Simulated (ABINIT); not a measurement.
# Bands of Ag₃SI along high-symmetry lines

Ag₃SI in the trigonal space group R3, a = 6.883 Å and c = 8.430 Å. The plot shows bands taken from an LDA calculation by ABINIT (a plane-wave cutoff of 1061 eV). Dots are the computed points. Zero is the top of the valence band.

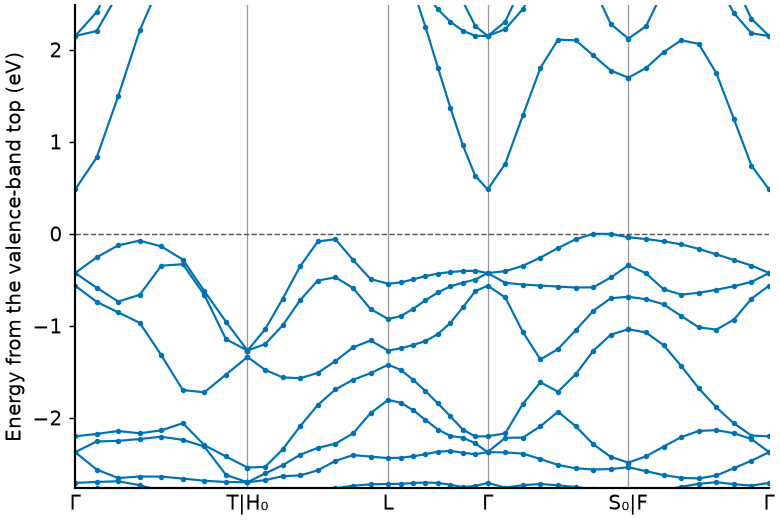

Along this path the valence-band top lies between S₀ and Γ (about 25 % of the way from S₀) and the conduction-band bottom at Γ. That makes an indirect gap of 0.48 eV. Vertical transitions start at 0.91 eV, at Γ. No spin–orbit coupling is included, which for I changes the bands noticeably.

Wall times in the study that this comes from, which may hold more runs than are used here (ABINIT, LDA, Ag3SI, 5 atoms, cutoff 39 Ha), all on 4 MPI ranks of Arm Neoverse V1, shared host:

| run | k-mesh | wall time |
| --- | --- | --- |
| SCF | 4×4×4 | 86 s |
| bands | – | 2.4 min |

Each time is that of one step. Some steps read the files of earlier runs, which need not all be listed here.
